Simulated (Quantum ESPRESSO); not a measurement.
# The crystal structure of NdNiC₂

NdNiC₂, orthorhombic, space group Amm2 (No. 38), with a = 3.806 Å, b = 4.520 Å and c = 6.068 Å. The picture shows the structure after relaxing cell and atoms with PBE with D3(BJ) dispersion in Quantum ESPRESSO.

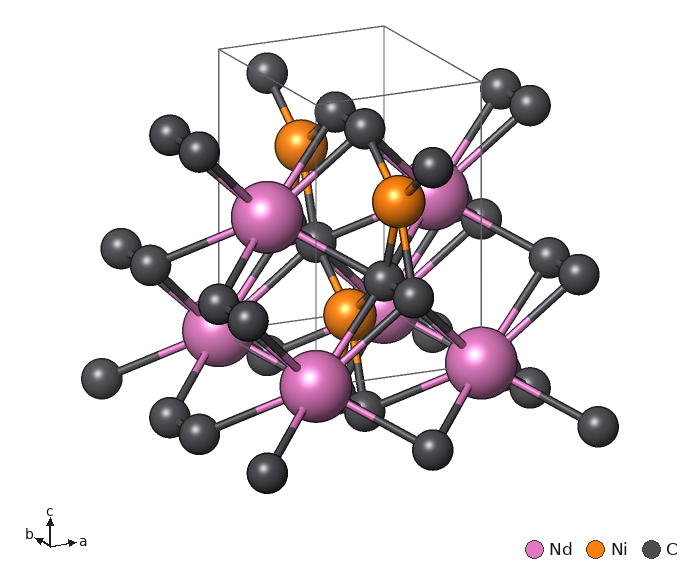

Thin lines mark the conventional cell. Atoms beyond the cell are drawn where they complete the neighbours of those inside.

Each Nd has eight C neighbours, 2.73–2.75 Å away. Each Ni has four C neighbours, 1.95–2.00 Å away. Each C is bound to one C, four Nd and two Ni. Taken together, the bonds run through the whole crystal in three dimensions.

With 2 formula units in a cell of 104.4 Å³ the density is 7.22 g/cm³.

The run (Quantum ESPRESSO's pw.x, cell relaxation, PBE+D3(BJ), spin-polarised, NdNiC2, 4 atoms, k-mesh 8×8×8, cutoff 1333.4 eV) took 19 min on 4 MPI ranks of Arm Neoverse V1, shared host.

[This study's Quantum ESPRESSO runs used version 7.5.]
